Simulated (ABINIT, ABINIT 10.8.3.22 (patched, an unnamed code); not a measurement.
# A GW chain in ABINIT: Li2O (Fm-3m)

Wanted: ground state, empty states, screening and self-energy for Li2O (Fm-3m).

Main program and level: ABINIT 10.8.3.22 (patched build); LDA and many-body steps on it, plane waves.

## Step 1: Set-up

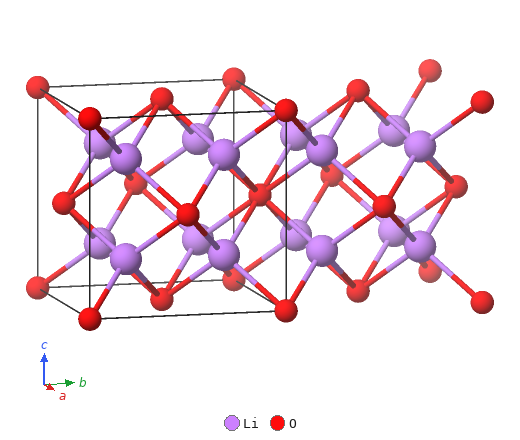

Start, viewed slightly off an axis; lithium purple, oxygen red. 1×2×1 cells are drawn. This picture shows the conventional cell, with its axes. Some periodic images of atoms are drawn too.

The cell and positions come from the Crystallography Open Database and are kept as given unless a step says otherwise.

## Step 2: Ground state

This step: ABINIT 10.8.3.22 (patched build); DFT, LDA, plane waves, norm-conserving pseudopotentials.

The ground-state density comes first.

run.abi

```
acell 3*1.0 Angstrom
rprim 
  0.000000000000 2.305000000000 2.305000000000
  2.305000000000 0.000000000000 2.305000000000
  2.305000000000 2.305000000000 0.000000000000
ntypat 2
znucl 3 8
natom 3
typat 1 1 2
xred 
  0.250000000000 0.250000000000 0.250000000000
  0.750000000000 0.750000000000 0.750000000000
  0.000000000000 0.000000000000 0.000000000000
pp_dirpath "pseudos"
pseudos "Li.upf, O.upf"
ecut 36
ngkpt 8 8 8
nshiftk 1
shiftk 0 0 0
kptopt 1
chksymbreak 0
nband 11
occopt 1
tolvrs 1e-10
nstep 60
prtwf 0
optforces 0
optstress 0
indata_prefix "in"
outdata_prefix "out"
tmpdata_prefix "tmp"
```

On the command line:

```bash
$ abinit run.abi > log
```

Numbers of over 12 decimals in the logs are rounded to 6 here.

Output:

```text
.Version 10.8.3.22 of ABINIT. v10.8.2 released Aug 2026.

 Symmetries : space group Fm -3 m (#225); Bravais cF (face-center cubic)
================================================================================
 Values of the parameters that define the memory need of the present run
     intxc =       0    ionmov =       0      iscf =       7    lmnmax =       5
     lnmax =       5     mgfft =      36  mpssoang =       3    mqgrid =    3001
     natom =       3  nloc_mem =       1    nspden =       1   nspinor =       1
    nsppol =       1      nsym =      48    n1xccc =    2501    ntypat =       2
    occopt =       1   xclevel =       1
-    mband =          11        mffmem =           1         mkmem =          29
       mpw =        1727          nfft =       46656          nkpt =          29
================================================================================
  Rough estimation (10% accuracy) of disk space for files :
================================================================================

--------------------------------------------------------------------------------
------------- Echo of variables that govern the present computation ------------
--------------------------------------------------------------------------------
 -outvars: echo values of preprocessed input variables --------
            acell      1.8897261259E+00  1.8897261259E+00  1.8897261259E+00 Bohr

      chksymbreak           0
             ecut      3.60000000E+01 Hartree
-          fftalg         112

              ixc       -1012
              kpt      0.00000000E+00  0.00000000E+00  0.00000000E+00
                       1.25000000E-01  0.00000000E+00  0.00000000E+00
                       2.50000000E-01  0.00000000E+00  0.00000000E+00
                       3.75000000E-01  0.00000000E+00  0.00000000E+00
                       5.00000000E-01  0.00000000E+00  0.00000000E+00
                       1.25000000E-01  1.25000000E-01  0.00000000E+00
                       2.50000000E-01  1.25000000E-01  0.00000000E+00
                       3.75000000E-01  1.25000000E-01  0.00000000E+00
                       5.00000000E-01  1.25000000E-01  0.00000000E+00
   [... 18 further rows ...]
                      -3.75000000E-01  5.00000000E-01  1.25000000E-01
                      -2.50000000E-01  5.00000000E-01  2.50000000E-01
         kptrlatt        8    0    0      0    8    0      0    0    8
          kptrlen      4.92804633E+01
P           mkmem          29
            natom           3
            nband          11
            ngfft          36      36      36
             nkpt          29
            nstep          60
             nsym          48
           ntypat           2
              occ      2.000000  2.000000  2.000000  2.000000  2.000000  2.000000
                       0.000000  0.000000  0.000000  0.000000  0.000000
        optforces           0
        optstress           0
            prtwf           0
            rprim      0.0000000000E+00  2.3050000000E+00  2.3050000000E+00
[...]
spgroup         225

           tolvrs      1.00000000E-10

             xred      2.5000000000E-01  2.5000000000E-01  2.5000000000E-01
[...]
znucl        3.00000    8.00000

================================================================================

 chkinp: Checking input parameters for consistency.

================================================================================
== DATASET  1 ==================================================================
-   mpi_nproc: 1, omp_nthreads: -1 (-1 if OMP is not activated)

--- !DatasetInfo
iteration_state: {dtset: 1, }
dimensions: {natom: 3, nkpt: 29, mband: 11, nsppol: 1, nspinor: 1, nspden: 1, mpw: 1727, }
cutoff_energies: {ecut:  36.0, pawecutdg:  -1.0, }
electrons: {nelect:   1.20000000E+01, charge:   0.00000000E+00, occopt:   1.00000000E+00, tsmear:   1.00000000E-02, }

 Real(R)+Recip(G) space primitive vectors, cartesian coordinates (Bohr,Bohr^-1):
 R(1)=  0.0000000  4.3558187  4.3558187  G(1)= -0.1147890  0.1147890  0.1147890
 R(2)=  4.3558187  0.0000000  4.3558187  G(2)=  0.1147890 -0.1147890  0.1147890
 R(3)=  4.3558187  4.3558187  0.0000000  G(3)=  0.1147890  0.1147890 -0.1147890
 Unit cell volume ucvol=  1.6528726E+02 bohr^3
 Angles (23,13,12)=  6.00000000E+01  6.00000000E+01  6.00000000E+01 degrees

 getcut: wavevector=  0.0000  0.0000  0.0000  ngfft=  36  36  36
         ecut(hartree)=     36.000   => boxcut(ratio)=   2.16372

--- Pseudopotential description ------------------------------------------------
- Li Generated using ONCVPSP code by D. R. Hamann
-  3.00000   3.00000  180309                  znucl, zion, pspdat
12 -1012 1 -1 1944                            pspcod,pspxc,lmax,lloc,mmax
     nproj     2     2     0
  pspatm : epsatm=    2.61415252
         --- l  ekb(1:nproj) -->
[...]
pspatm: atomic psp has been read  and splines computed

- O Generated using ONCVPSP code by D. R. Hamann
-  8.00000   6.00000  201201                  znucl, zion, pspdat
12 -1012 2 -1 926                             pspcod,pspxc,lmax,lloc,mmax
     nproj     2     2     1
  pspatm : epsatm=    6.27558587
         --- l  ekb(1:nproj) -->
[...]
2   -1.033686
 pspatm: atomic psp has been read  and splines computed

   1.38046691E+02                                ecore*ucvol(ha*bohr**3)
--------------------------------------------------------------------------------

_setup2: Arith. and geom. avg. npw (full set) are    1705.467    1705.452

================================================================================

--- !BeginCycle
iteration_state: {dtset: 1, }
solver: {iscf: 7, nstep: 60, nline: 4, wfoptalg: 0, }
tolerances: {tolvrs: 1.00E-10, }

     iter   Etot(hartree)      deltaE(h)  residm     vres2
 ETOT  1  -30.744148941522    -3.074E+01 7.403E-02 5.212E+02
 ETOT  2  -30.672661218370     7.149E-02 1.105E-03 7.470E+02
 ETOT  3  -30.872519827774    -1.999E-01 5.577E-03 1.154E+01
 ETOT  4  -30.875203280460    -2.683E-03 2.803E-04 7.793E-02
 ETOT  5  -30.875220786895    -1.751E-05 7.702E-06 7.058E-03
 ETOT  6  -30.875222593706    -1.807E-06 1.104E-05 2.499E-05
 ETOT  7  -30.875222598582    -4.876E-09 2.516E-07 2.886E-06
 ETOT  8  -30.875222598908    -3.263E-10 4.313E-07 3.584E-08
 ETOT  9  -30.875222598922    -1.352E-11 9.662E-09 3.254E-10
 ETOT 10  -30.875222598923    -1.108E-12 1.786E-08 1.368E-12

 At SCF step   10       vres2   =  1.37E-12 < tolvrs=  1.00E-10 =>converged.

--- !ResultsGS
iteration_state: {dtset: 1, }
comment   : Summary of ground state results
lattice_vectors:
- [  0.0000000,   4.3558187,   4.3558187, ]
- [  4.3558187,   0.0000000,   4.3558187, ]
- [  4.3558187,   4.3558187,   0.0000000, ]
lattice_lengths: [   6.16006,    6.16006,    6.16006, ]
lattice_angles: [ 60.000,  60.000,  60.000, ] # degrees, (23, 13, 12)
lattice_volume:   1.6528726E+02
convergence: {deltae: -1.108E-12, res2:  1.368E-12, residm:  1.786E-08, diffor:  0.000E+00, }
etotal    :  -3.08752226E+01
entropy   :   0.00000000E+00
fermie    :   2.11466889E-02
cartesian_stress_tensor: null
pressure_GPa: null
xred      :
- [  2.5000E-01,   2.5000E-01,   2.5000E-01, Li]
- [  7.5000E-01,   7.5000E-01,   7.5000E-01, Li]
- [  0.0000E+00,   0.0000E+00,   0.0000E+00,  O]
cartesian_forces: null
force_length_stats: {min: null, max: null, mean: null, }

 Integrated electronic density in atomic spheres:
 ------------------------------------------------
 Atom  Sphere_radius  Integrated_density
[...]
3        2.00000          6.17558120
================================================================================

 ----iterations are completed or convergence reached----

 Mean square residual over all n,k,spin=   78.801E-12; max=  17.861E-09
 reduced coordinates (array xred) for    3 atoms
       0.250000000000      0.250000000000      0.250000000000
       0.750000000000      0.750000000000      0.750000000000
       0.000000000000      0.000000000000      0.000000000000
 rms dE/dt=  0.0000E+00; max dE/dt=  0.0000E+00; dE/dt below (all hartree)
    1       0.000000000000      0.000000000000      0.000000000000
    2       0.000000000000      0.000000000000      0.000000000000
    3       0.000000000000      0.000000000000      0.000000000000

 cartesian coordinates (angstrom) at end:
    1      1.152500     1.152500     1.152500
    2      3.457500     3.457500     3.457500
    3      0.000000     0.000000     0.000000
 length scales=  1.889726125908  1.889726125908  1.889726125908 bohr
              =  1.000000000000  1.000000000000  1.000000000000 angstroms
 prteigrs : about to open file out_EIG
 Fermi (or HOMO) energy (hartree) =   0.02115   Average Vxc (hartree)=  -0.37565
 Eigenvalues (hartree) for nkpt=  29  k points:
 kpt#   1, nband= 11, wtk=  0.00195, kpt=  0.0000  0.0000  0.0000 (reduced coord)
  -1.51679   -1.50300   -0.53255    0.02115    0.02115    0.02115    0.21616    0.44960
   0.44960    0.44960    0.71287
 prteigrs : prtvol=0 or 1, do not print more k-points.

--- !EnergyTerms
iteration_state     : {dtset: 1, }
comment             : Components of total free energy in Hartree
kinetic             :  2.14992211772524E+01
hartree             :  7.38413582422011E+00
xc                  : -7.41466230738813E+00
Ewald energy        : -1.86496015240044E+01
psp_core            :  8.35192554418203E-01
local_psp           : -2.28441399783778E+01
non_local_psp       : -1.16853683450434E+01
total_energy        : -3.08752225989231E+01
total_energy_eV     : -8.40157607569937E+02
band_energy         : -7.23516928893248E+00

== END DATASET(S) ==============================================================
================================================================================

 -outvars: echo values of variables after computation  --------
           etotal     -3.0875222599E+01
            nband          11
             nkpt          29
          spgroup         225
 [... the other variables as echoed above ...]

 Calculation completed.
```

The job ended after 14 s (1 MPI rank of Intel Xeon Platinum 8375C at 2.90GHz (Ice Lake), shared host; peak memory 0.07 GiB).

This step gave:

| Quantity | Value |
| --- | --- |
| total energy | -840.1576 eV |
| gap | 4.840 eV |
| k of the valence top | 0, 0, 0 |
| k of the conduction bottom | 0.5, 0.5, 0 |
| least direct gap | 5.306 eV |

The gap is indirect, with the least direct gap 0.47 eV higher.

[end of part 1 of 3]

[Paths, hosts, dates, memory and timing lines, banners, echoed tables and standing remarks are left out of the program output.]

[Logs are printed without paths, hosts, clocks, repeated set-up lines and the standing remarks that a program may print on its own settings, such as how far it seeks lower states.]

[Runs of the session that timed out or met a known fault of the program may be left out.]

[Hosts, paths, dates, database ids (printed as entryN), source tags and the programs' standing remarks are cut or masked in the printed files.]

[G0W0 gaps are taken among the corrected bands and points alone; a level outside them can change the order at an edge.]

[Where the unnamed code stands beside ABINIT at settings called matched, ABINIT's density can come from a denser mesh and the files from another edition; pairs whose starting gaps differed by over 0.03 eV were left out, so agreement reads better than it is.]
